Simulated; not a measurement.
# MgO (Fm-3m): K_Mg, q = +1

Wanted: the geometry of K_Mg at charge +1 in MgO (Fm-3m), and the states that it brings. We take a cell of 54 host atoms with 1 Mg taken out and 1 K put in.

Method: plane-wave PAW DFT, r2SCAN; relaxation and single points of a defect supercell at fixed charge in a uniform background.

## 1. The starting structure

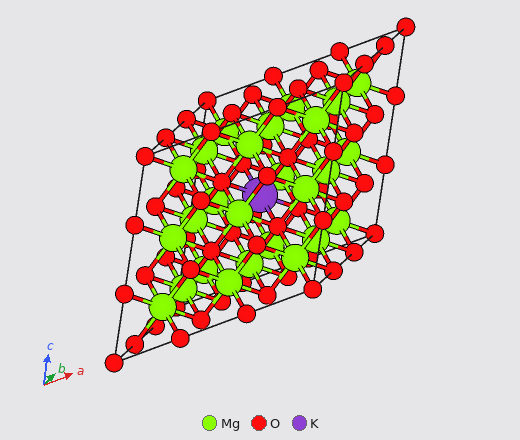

The starting structure, seen slightly off an axis (magnesium green, oxygen red, potassium purple). Bonds to atoms that aren't drawn are left out. Some periodic images of atoms are drawn too.

The cell holds 54 atoms: 26 Mg, 27 O and 1 K. Its edges and angles: a = 8.925 Å, b = 8.925 Å, c = 8.925 Å, α = 60.0°, β = 60.0°, γ = 60.0°. It derives from MgO (space group Fm-3m). Nearest the centre at fractional (0.667, 0.667, 0.333): K51 at 0.00 Å, O28 at 2.10 Å, O44 at 2.10 Å, O32 at 2.10 Å, O34 at 2.10 Å, O46 at 2.10 Å, O50 at 2.10 Å, Mg9 at 2.98 Å. The cell carries charge +1.

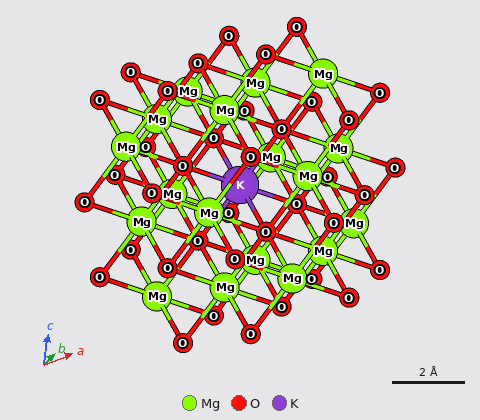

The atoms within 5 Å of the centre.

As a file:

```xyz
54
Lattice="0.0000 6.3112 6.3112 6.3112 0.0000 6.3112 6.3112 6.3112 0.0000" Properties=species:S:1:pos:R:3 pbc="T T T"
Mg    0.0000    0.0000    0.0000
O     2.1037    2.1037    2.1037
Mg    2.1037    2.1037    0.0000
O     4.2075    4.2075    2.1037
Mg    4.2075    4.2075    0.0000
O     6.3112    6.3112    2.1037
Mg    2.1037    0.0000    2.1037
O     4.2075    2.1037    4.2075
Mg    4.2075    2.1037    2.1037
O     6.3112    4.2075    4.2075
Mg    6.3112    4.2075    2.1037
O     8.4150    6.3112    4.2075
Mg    4.2075    0.0000    4.2075
O     6.3112    2.1037    6.3112
Mg    6.3112    2.1037    4.2075
O     8.4150    4.2075    6.3112
Mg    8.4150    4.2075    4.2075
O    10.5187    6.3112    6.3112
Mg    0.0000    2.1037    2.1037
O     2.1037    4.2075    4.2075
Mg    2.1037    4.2075    2.1037
O     4.2075    6.3112    4.2075
Mg    4.2075    6.3112    2.1037
O     6.3112    8.4150    4.2075
Mg    2.1037    2.1037    4.2075
O     4.2075    4.2075    6.3112
Mg    4.2075    4.2075    4.2075
O     6.3112    6.3112    6.3112
Mg    6.3112    6.3112    4.2075
O     8.4150    8.4150    6.3112
Mg    4.2075    2.1037    6.3112
O     6.3112    4.2075    8.4150
Mg    6.3112    4.2075    6.3112
O     8.4150    6.3112    8.4150
Mg    8.4150    6.3112    6.3112
O    10.5187    8.4150    8.4150
Mg    0.0000    4.2075    4.2075
O     2.1037    6.3112    6.3112
Mg    2.1037    6.3112    4.2075
O     4.2075    8.4150    6.3112
Mg    4.2075    8.4150    4.2075
O     6.3112   10.5187    6.3112
Mg    2.1037    4.2075    6.3112
O     4.2075    6.3112    8.4150
Mg    4.2075    6.3112    6.3112
O     6.3112    8.4150    8.4150
Mg    6.3112    8.4150    6.3112
O     8.4150   10.5187    8.4150
Mg    4.2075    4.2075    8.4150
O     6.3112    6.3112   10.5187
K     6.3112    6.3112    8.4150
O     8.4150    8.4150   10.5187
Mg    8.4150    8.4150    8.4150
O    10.5187   10.5187   10.5187
```

The host's dielectric constants go in as inputs: 3.24 for the electrons alone, 10.37 with the ions, from a response run on this crystal (DFPT, PBEsol) at that run's own cell.

The cell's shortest repeat is 8.9 Å.

The run is spin-polarised, with the moment locked to 2 μB.

## 2. Relaxation, r2SCAN

Each atom starts 0.05 Å or so off its site in a random direction: a symmetric start keeps its symmetry, and would miss off-centre moves and Jahn–Teller distortions. Forces are taken at one point at (¼, ¼, ¼). The cell holds 1 electron fewer than the neutral one, with a uniform background that keeps it neutral on the whole. The moment is locked at 2 μB to get this spin state; other moments, where tried, are runs of their own.

Input file qp1_M2.relax/input.yaml:

```yaml
crystal:
  lattice:
    - [0.0, 2.10374764, 2.10374764]
    - [2.10374764, 0.0, 2.10374764]
    - [2.10374764, 2.10374764, 0.0]
  atoms:
    - { symbol: Mg, position: [0.0, 0.0, 0.0] }
    - { symbol: O, position: [0.5, 0.5, 0.5] }
  supercell: [3, 3, 3]
  defects: [{ substitution: { at: 50, symbol: K } }]
total_charge: 1
basis:
  ecutwfc: 500
  xc_grid: 2
hamiltonian:
  xc: r2scan
  pseudopotentials: { kind: paw, paw: { folder: soft_1 } }
kpoints:
  mp_grid: { grid: [1, 1, 1], shift: [0.25, 0.25, 0.25] }
magnetization:
  spin_polarized: true
  initial_magnetization: 2
  spin_locking: { lock_magnetization: hard }
scf:
  occupations: { method: fixed }
  max_iter: 80
output:
  forces: true
  charged_corrections: { epsilon: 3.24, static_epsilon: 10.37 }
relax:
  f_tol: 0.02
  max_steps: 80
  random_displacement: { amplitude: 0.05, seed: 2226 }
checkpoint:
  write: "../qp1_M2.relax.run"
  compress: false
  write_wavefunctions: true
  write_every: 100000
```

On the command line:

```
> dft run input.yaml --threads 4 --pin off --max-ram 7536MiB --backend cpu --events-out ev --progress --plain --runs-dir out
```

Numbers of over 12 decimals in the logs are rounded to 6 here.

The log of the run:

```text
[... repeated set-up lines and file paths are left out, and long positions are rounded to six places ...]
Warning: This run holds its total moment fixed (magnetization.spin_locking.lock_magnetization: hard) and mixes its density by anderson or broyden (scf.mixing.algorithm, typed or taken by auto). [...]
Engine: dft, aarch64-unknown-linux-gnu
Pseudopotentials: kind: paw
Pseudopotential: Mg, paw, valence charge 10, recommended cutoff 500 eV (meta_gga), soft_1/Mg.paw
Pseudopotential: O, paw, valence charge 6, recommended cutoff 500 eV (meta_gga), soft_1/O.paw
Pseudopotential: K, paw, valence charge 9, recommended cutoff 500 eV (meta_gga), soft_1/K.paw
Functional definition: r2SCAN
  parameter k0 = 0.174
  parameter k1 = 0.065
  parameter a1 = 4.9479
  exchange = r2scan_x(k0 = k0, k1 = k1, a1 = a1)
  correlation = r2scan_c
Crystal: 54 atoms, lattice volume = 502.776 Å³
Basis set: ecut = 500 eV, 12675 PW (Γ), exchange–correlation on 144×144×144 points (8 copies of the dense FFT grid, shifted against one another)
Bands: 270, of which v1, the nominal top of the filled ones, is band 215 counted from 1 (214 counted from 0)
Symmetry: 1 space group operations
k-points: 1
Non-local potential: Mg, projectors of the file, l = 0: 3, l = 1: 2, l = 2: 1
Non-local potential: O, projectors of the file, l = 0: 2, l = 1: 2, l = 2: 1
Non-local potential: K, projectors of the file, l = 0: 3, l = 1: 2, l = 2: 2
PAW form: soft (Blöchl's): semilocal exchange-correlation on the pseudo side does not see the compensation charge
PAW frozen core: Mg, regenerated for the run's functional (the file was generated under x = pbe(κ = 0.804, μ = 0.219515), c = pbe(β = 0.066725))
PAW frozen core: O, regenerated for the run's functional (the file was generated under x = pbe(κ = 0.804, μ = 0.219515), c = pbe(β = 0.066725))
PAW frozen core: K, regenerated for the run's functional (the file was generated under x = pbe(κ = 0.804, μ = 0.219515), c = pbe(β = 0.066725))
PAW one-centre angular grid: Mg, 302 points (default); XC on 224 Gauss nodes
PAW one-centre angular grid: O, 302 points (default); XC on 160 Gauss nodes
PAW one-centre angular grid: K, 302 points (default); XC on 160 Gauss nodes
Initial density: superposition of atomic densities (chi_scale 0.1, normalization cell, long waves kept (reshape's long-wave potential 0.05 eV rms))
Starting moments: Σ|m| = 2 μB on 54 of 54 sites
Initial wavefunctions: pseudopotential atomic-orbital guess
Functional: x = r2scan, c = r2scan; τ floored in thin density (d = 2e-4 eV/Å³)
SCF iter   1: F=—  HF=-67058.419178 eV  |F-HF|=—  |Δ(HF+E_count)|=         —  Δρ=4.78e-2 (↑3.99e-2 ↓4.78e-2)  dr2=2.70e1  dr2_τ=5.22e-1  dr2_m=2.44e-1  M=2.000 μB ∫|m|=2.057 μB  β_m=1.20  ethr=3.10e-3  ⟨swp⟩=5.0  Hψ=1549  notcnv=0  defer=104
preconditioner: auto → Resta (q_TF=auto, 2.658 Å⁻¹)  ε∞=3.1  [insulator: Δε(μ)=0.247 eV  Ē_g=17.015 eV  n_scr=168 (ndim 8)  ℏωp=24.6 eV  f_vac=0.000  ε∞_Penn≈3.1]
spin=Collinear: Resta preconditioning applied to the charge; magnetization (m = ρ↑ − ρ↓) channel mixes plain (no charge-response kernel on spin).
SCF iter   2: F=—  HF=-67062.104482 eV  |F-HF|=—  |Δ(HF+E_count)|=    3.69e0  Δρ=3.23e-2 (↑3.04e-2 ↓3.23e-2)  dr2=1.10e1  dr2_τ=1.45e-1  dr2_m=4.16e-1  M=2.000 μB ∫|m|=2.310 μB  β_m=1.20  ethr=3.10e-3  ⟨swp⟩=3.0  Hψ=1014  notcnv=0  defer=102  κ⁻¹=1.0e0(r=1)
SCF iter   3: F=—  HF=-67064.491979 eV  |F-HF|=—  |Δ(HF+E_count)|=    2.39e0  Δρ=2.02e-2 (↑1.94e-2 ↓2.02e-2)  dr2=4.95e0  dr2_τ=5.28e-2  dr2_m=1.37e-2  M=2.000 μB ∫|m|=2.313 μB  β_m=1.20  ethr=2.56e-3  ⟨swp⟩=2.0  Hψ=640  notcnv=0  defer=106  κ⁻¹=1.7e-1(r=2)
SCF iter   4: F=—  HF=-67066.704019 eV  |F-HF|=—  |Δ(HF+E_count)|=    2.21e0  Δρ=1.03e-2 (↑8.49e-3 ↓1.03e-2)  dr2=1.03e0  dr2_τ=2.96e-2  dr2_m=6.91e-2  M=2.000 μB ∫|m|=2.280 μB  β_m=1.20  ethr=1.15e-3  ⟨swp⟩=3.0  Hψ=958  notcnv=0  defer=106  κ⁻¹=6.0e-2(r=3)
SCF iter   5: F=—  HF=-67067.235812 eV  |F-HF|=—  |Δ(HF+E_count)|=   5.32e-1  Δρ=5.51e-3 (↑4.71e-3 ↓5.51e-3)  dr2=3.23e-1  dr2_τ=6.55e-3  dr2_m=1.06e-2  M=2.000 μB ∫|m|=2.271 μB  β_m=1.20  ethr=2.39e-4  ⟨swp⟩=2.0  Hψ=667  notcnv=0  defer=106  κ⁻¹=2.0e-2(r=4)
SCF iter   6: F=—  HF=-67067.414814 eV  |F-HF|=—  |Δ(HF+E_count)|=   1.79e-1  Δρ=6.79e-3 (↑2.50e-3 ↓6.79e-3)  dr2=2.87e-1  dr2_τ=7.70e-3  dr2_m=4.94e-2  M=2.000 μB ∫|m|=2.271 μB  β_m=1.20  ethr=7.52e-5  ⟨swp⟩=2.5  Hψ=667  notcnv=0  defer=106  κ⁻¹=7.1e-3(r=5)
SCF iter   7: F=—  HF=-67067.419426 eV  |F-HF|=—  |Δ(HF+E_count)|=   4.61e-3  Δρ=3.37e-3 (↑2.21e-3 ↓3.37e-3)  dr2=9.62e-2  dr2_τ=1.84e-3  dr2_m=6.62e-3  M=2.000 μB ∫|m|=2.264 μB  β_m=1.20  ethr=6.67e-5  ⟨swp⟩=2.0  Hψ=558  notcnv=0  defer=106  κ⁻¹=1.6e-3(r=6)
SCF iter   8: F=—  HF=-67067.439394 eV  |F-HF|=—  |Δ(HF+E_count)|=   2.00e-2  Δρ=1.82e-3 (↑1.05e-3 ↓1.82e-3)  dr2=2.50e-2  dr2_τ=5.22e-4  dr2_m=2.39e-3  M=2.000 μB ∫|m|=2.262 μB  β_m=1.20  ethr=2.24e-5  ⟨swp⟩=2.0  Hψ=639  notcnv=0  defer=106  κ⁻¹=3.3e-4(r=7)
SCF iter   9: F=—  HF=-67067.443105 eV  |F-HF|=—  |Δ(HF+E_count)|=   3.71e-3  Δρ=1.24e-3 (↑6.69e-4 ↓1.24e-3)  dr2=1.05e-2  dr2_τ=2.70e-4  dr2_m=1.49e-3  M=2.000 μB ∫|m|=2.259 μB  β_m=1.20  ethr=5.81e-6  ⟨swp⟩=2.0  Hψ=667  notcnv=0  defer=106  κ⁻¹=2.9e-4(r=8)
SCF iter  10: F=—  HF=-67067.445778 eV  |F-HF|=—  |Δ(HF+E_count)|=   2.67e-3  Δρ=7.18e-4 (↑2.93e-4 ↓7.18e-4)  dr2=3.30e-3  dr2_τ=8.29e-5  dr2_m=4.73e-4  M=2.000 μB ∫|m|=2.259 μB  β_m=1.20  ethr=2.45e-6  ⟨swp⟩=2.0  Hψ=703  notcnv=0  defer=106  κ⁻¹=2.3e-4(r=8)
SCF iter  11: F=—  HF=-67067.446781 eV  |F-HF|=—  |Δ(HF+E_count)|=   1.00e-3  Δρ=5.46e-4 (↑2.59e-4 ↓5.46e-4)  dr2=2.07e-3  dr2_τ=4.53e-5  dr2_m=2.60e-4  M=2.000 μB ∫|m|=2.259 μB  β_m=1.20  ethr=7.68e-7  ⟨swp⟩=2.0  Hψ=602  notcnv=0  defer=104  κ⁻¹=1.4e-4(r=8)
SCF iter  12: F=—  HF=-67067.447556 eV  |F-HF|=—  |Δ(HF+E_count)|=   7.74e-4  Δρ=2.20e-4 (↑1.24e-4 ↓2.20e-4)  dr2=3.33e-4  dr2_τ=8.95e-6  dr2_m=3.66e-5  M=2.000 μB ∫|m|=2.258 μB  β_m=1.20  ethr=4.80e-7  ⟨swp⟩=2.0  Hψ=632  notcnv=0  defer=106  κ⁻¹=7.3e-5(r=8)
SCF iter  13: F=—  HF=-67067.447692 eV  |F-HF|=—  |Δ(HF+E_count)|=   1.36e-4  Δρ=1.27e-4 (↑9.88e-5 ↓1.27e-4)  dr2=1.31e-4  dr2_τ=3.43e-6  dr2_m=7.76e-6  M=2.000 μB ∫|m|=2.258 μB  β_m=1.20  ethr=7.74e-8  ⟨swp⟩=2.0  Hψ=552  notcnv=0  defer=106  κ⁻¹=3.6e-5(r=8)
SCF iter  14: F=—  HF=-67067.447868 eV  |F-HF|=—  |Δ(HF+E_count)|=   1.76e-4  Δρ=5.76e-5 (↑3.57e-5 ↓5.76e-5)  dr2=2.33e-5  dr2_τ=7.14e-7  dr2_m=2.61e-6  M=2.000 μB ∫|m|=2.258 μB  β_m=1.20  ethr=3.05e-8  ⟨swp⟩=2.0  Hψ=660  notcnv=0  defer=106  κ⁻¹=4.2e-5(r=8)
[...]
SCF iter   4: F=—  HF=-67069.913642 eV  |F-HF|=—  |Δ(HF+E_count)|=   6.01e-4  Δρ=4.99e-5 (↑4.84e-5 ↓4.99e-5)  dr2=3.13e-5  dr2_τ=6.04e-7  dr2_m=1.09e-7  M=2.000 μB ∫|m|=2.269 μB  β_m=1.20  ethr=1.62e-8  ⟨swp⟩=2.0  Hψ=550  notcnv=0  defer=99  κ⁻¹=1.2e-2(r=3)
SCF iter   5: F=—  HF=-67069.913649 eV  |F-HF|=—  |Δ(HF+E_count)|=   6.34e-6  Δρ=4.91e-5 (↑2.21e-5 ↓4.91e-5)  dr2=2.04e-5  dr2_τ=4.68e-7  dr2_m=2.21e-6  M=2.000 μB ∫|m|=2.269 μB  β_m=1.20  ethr=7.27e-9  ⟨swp⟩=2.0  Hψ=633  notcnv=0  defer=99  κ⁻¹=2.2e-3(r=4)
SCF iter   6: F=—  HF=-67069.913650 eV  |F-HF|=—  |Δ(HF+E_count)|=   1.13e-6  Δρ=1.25e-5 (↑7.43e-6 ↓1.25e-5)  dr2=1.41e-6  dr2_τ=3.08e-8  dr2_m=1.05e-7  M=2.000 μB ∫|m|=2.269 μB  β_m=1.20  ethr=4.73e-9  ⟨swp⟩=2.0  Hψ=604  notcnv=0  defer=99  κ⁻¹=6.7e-4(r=5)
SCF iter   7: F=—  HF=-67069.913650 eV  |F-HF|=—  |Δ(HF+E_count)|=   1.50e-7  Δρ=5.84e-6 (↑5.59e-6 ↓5.84e-6)  dr2=3.81e-7  dr2_τ=7.58e-9  dr2_m=8.86e-9  M=2.000 μB ∫|m|=2.269 μB  β_m=1.20  ethr=3.27e-10  ⟨swp⟩=2.0  Hψ=536  notcnv=0  defer=99  κ⁻¹=3.5e-4(r=6)
SCF iter   8: F=—  HF=-67069.913650 eV  |F-HF|=—  |Δ(HF+E_count)|=   1.44e-7  Δρ=5.16e-6 (↑3.35e-6 ↓5.16e-6)  dr2=2.51e-7  dr2_τ=4.78e-9  dr2_m=1.55e-8  M=2.000 μB ∫|m|=2.269 μB  β_m=1.20  ethr=8.85e-11  ⟨swp⟩=2.0  Hψ=632  notcnv=0  defer=99  κ⁻¹=3.9e-5(r=7)
SCF iter   9: F=—  HF=-67069.913650 eV  |F-HF|=—  |Δ(HF+E_count)|=   2.77e-8  Δρ=2.78e-6 (↑2.20e-6 ↓2.78e-6)  dr2=6.57e-8  dr2_τ=1.68e-9  dr2_m=4.83e-9  M=2.000 μB ∫|m|=2.269 μB  β_m=1.20  ethr=2.33e-11  ⟨swp⟩=2.0  Hψ=1406  notcnv=0  κ⁻¹=2.6e-5(r=8)
SCF iter  10: F=-67069.913650 eV  HF=-67069.913650 eV  |F-HF|=1.47e-9  |Δ(HF+E_count)|=   2.04e-8  Δρ=9.48e-7 (↑6.46e-7 ↓9.48e-7)  dr2=8.06e-9  dr2_τ=1.99e-10  dr2_m=5.43e-10  M=2.000 μB ∫|m|=2.269 μB  ethr=1.53e-11  ⟨swp⟩=3.0  Hψ=1192  notcnv=0
SCF 6 converged in 10 iterations: F = -67069.913650 eV  dr2 = 8.06e-9
relax step   6: F+E_penalty+E_count = -67069.91365009 eV  Δ(F+E_penalty+E_count) = -4.135e-4 eV  max|allowed force component| = 1.061e-2 eV/Å  Δτ_max = 0.0027 Å  (10 SCF iters, accepted)
NSCF: frozen V_eff on 1 k-points
the band table was solved once a step of the walk had ended and its energy, with any forces and stress, was formed, with the checks that follow a solve (2284 applications of the Hamiltonian). They found nothing against the state; [...]
iter 1 solved again at ethr=1.86e-12 eV; its pass at ethr=3.10e-3 eV (dr2=7.99e-9 eV) is discarded
SCF iter   1: F=—  HF=-67069.913650 eV  |F-HF|=—  |Δ(HF+E_count)|=         —  Δρ=9.46e-7 (↑6.45e-7 ↓9.46e-7)  dr2=8.02e-9  dr2_τ=1.98e-10  dr2_m=5.43e-10  M=2.000 μB ∫|m|=2.269 μB  β_m=1.20  ethr=1.86e-12  ⟨swp⟩=3.0  Hψ=2018  notcnv=0
SCF iter   2: F=-67069.913650 eV  HF=-67069.913650 eV  |F-HF|=2.60e-9  |Δ(HF+E_count)|=   1.91e-9  Δρ=5.39e-7 (↑5.28e-7 ↓5.39e-7)  dr2=2.68e-9  dr2_τ=9.15e-11  dr2_m=1.59e-10  M=2.000 μB ∫|m|=2.269 μB  ethr=1.86e-12  ⟨swp⟩=2.0  Hψ=976  notcnv=0
SCF 7 converged in 2 iterations: F = -67069.913650 eV  dr2 = 2.68e-9
NSCF: frozen V_eff on 1 k-points
the band table was solved once a step of the walk had ended and its energy, with any forces and stress, was formed, with the checks that follow a solve (1594 applications of the Hamiltonian). They found nothing against the state; [...]
SCF converged after 2 iterations
Stability not checked: this state was not tested for a lower state beside it, because the mixer in use, unlike msr1, does not test its closes by its own steps (another_mixer; see scf.mixing.algorithm and scf.lower_state_search)
Magnetization: 2.0000 μB (216.0000 up, 214.0000 down)
Absolute magnetization: 2.2671 μB (∫|ρ↑−ρ↓|, with the PAW one-centre terms)
Spin contamination: 0.0047 ħ² per cell (⟨S²⟩ above its minimum at these occupations)
Per-site moments (μB) at R_I (Å): [(0.000797238, 0.809229), (0.076697, 0.863342), (-0.000374024, 0.866415), [... 51 left out ...]
Free energy (F): -67069.913650 eV
Harris-Foulkes:  -67069.913650 eV  (|F-HF|=2.60e-9)
Internal energy: -67069.913650 eV  (E = F + TS)
E sigma→0 (E₀):  -67069.913650 eV
Fermi energy:    7.651552 (↑ 7.651552, ↓ 7.632588) eV
--- Per-component energies (eV) ---
  E_band       = -8121.245595
  E_kinetic    = 6785.756767
  E_local      = -44739.961862  (includes V_loc(G=0)·N_el)
  E_nonlocal   = 6479.844726
  E_hartree    = 14913.855970
  E_xc         = -2765.882259
  E_vxc        = -3977.425534  (∫ρ·V_xc dr)
  E_paw        = -13151.449742  (= ΣΔE_a)
  E_vpaw       = -2749.967677  (= ΣTr[D̂ρ^β])
  E_aug_tail   = 0.007224  (compensation charges beyond the density's cutoff)
  E_vtau       = 252.788581  (kinetic-family band-sum trace: ∫τ·v_τ [+ j·A + Jᵃ·Aᵃ] dr)
  E_ewald      = -34590.344469
  E_core_change = -1.740005  (= ΣΔE_core)
  E_smearing   = -0.000000  (= −TS)
  E_closure    = 0.000000  (closes the sum)
  E_deformation_potential = 18.647174  (in the stress; not in F)
  Σ components = -67069.913650   (vs F -67069.913650, Δ=0.00e0)
--- Forces (eV/Å), atoms counted from 1 ---
  atom   1  Mg    -0.00028610    -0.00215683     0.00142976
  atom   2  O      0.00042585     0.00169113    -0.00544398
  [... 25 atoms left out ...]
  atom  28  O      0.00352418     0.00104449     0.00575247
  [... 3 atoms left out ...]
  atom  32  O      0.00288734     0.00299588    -0.00217111
  [... 1 atom left out ...]
  atom  34  O      0.00460098     0.00462707     0.00696182
  atom  35  Mg     0.00221609     0.00249902     0.00791590
  [... 8 atoms left out ...]
  atom  44  O     -0.00397408     0.00243702    -0.00141876
  [... 1 atom left out ...]
  atom  46  O      0.00086008    -0.00038091     0.00736390
  atom  47  Mg     0.00078856     0.00512850     0.00113044
  [... 2 atoms left out ...]
  atom  50  O      0.00221912     0.00611410    -0.00551201
  atom  51  K     -0.00609119    -0.00489862    -0.00449316
  [... 1 atom left out ...]
  atom  53  Mg    -0.00059257    -0.00848999    -0.00130890
  [... 1 atom left out ...]
  max |Σ_I F_I| component: 1.02e-2 eV/Å
--- Charged-cell corrections in eV (Makov–Payne, q = +1.000 e, ε = 10.370) ---
  F (periodic)     = -67069.913650  (uncorrected; the corrections below are reported, never added to it)
  E_corr1          = +0.252188  (monopole, q²α_M/2εL)
  F Makov-Payne    = -67069.661462  (F + E_corr1; no measured alignment; for a localised charge, not one spread in a band: unchecked)
  no potential alignment in this run, which stands beside a crystal: run the host's input off dft write-host-input, and read the two finished runs by dft place-levels (neither reads a slab, a wire or a sheet, whose cell leaves a vacuum)
--- Band table (eV) ---
  k-point 0 ↑: bands = ["-67.1171", "-67.1153", "-67.1150", "-67.1122", [... 262 left out ...] "21.5547", "21.5552", "21.6471", "21.6977"]
  k-point 0 ↓: bands = ["-67.1179", "-67.1161", "-67.1158", "-67.1130", [... 262 left out ...] "21.6397", "21.6401", "21.6885", "21.7610"]
--- Relaxed structure (6 steps of the walk, 6 accepted, 0 SCFs on fresh bases) ---
  F+E_penalty+E_count = -67069.91365009 eV   max|allowed force component| = 1.061e-2 eV/Å
  atoms:
    - { symbol: Mg, position: [0.003503, 0.003767, -0.002731] }
    - { symbol: O, position: [0.166590, 0.166979, 0.165630] }
    [... 25 atoms left out ...]
    - { symbol: O, position: [0.484971, 0.485160, 0.516701] }
    [... 3 atoms left out ...]
    - { symbol: O, position: [0.485055, 0.850323, 0.151535] }
    [... 1 atom left out ...]
    - { symbol: O, position: [0.482636, 0.848201, 0.514699] }
    - { symbol: Mg, position: [0.330757, 0.666642, 0.668740] }
    [... 8 atoms left out ...]
    - { symbol: O, position: [0.849945, 0.485396, 0.151656] }
    [... 1 atom left out ...]
    - { symbol: O, position: [0.847923, 0.482887, 0.514846] }
    - { symbol: Mg, position: [0.666372, 0.331134, 0.668706] }
    [... 2 atoms left out ...]
    - { symbol: O, position: [0.848016, 0.848456, 0.149217] }
    - { symbol: K, position: [0.666541, 0.666848, 0.333233] }
    [... 1 atom left out ...]
    - { symbol: Mg, position: [0.666036, 0.666150, 0.670015] }
    [... 1 atom left out ...]
```

The job ended after 3.6 min (4 threads of Arm Neoverse V1, shared host; peak memory 2.4 GiB).

[end of part 1 of 2]

[Logs are printed without paths, hosts, clocks, repeated set-up lines and the standing remarks that a program may print on its own settings, such as how far it seeks lower states.]

[Hosts, paths, dates, database ids (printed as entryN), source tags and the programs' standing remarks are cut or masked in the printed files.]

[A defect's name tells the site on which it was built; relaxed atoms can leave that site.]

[For some hosts the program warned that the k-mesh of the response run may be too coarse for force constants and the static dielectric constant; such warnings are not shown here.]
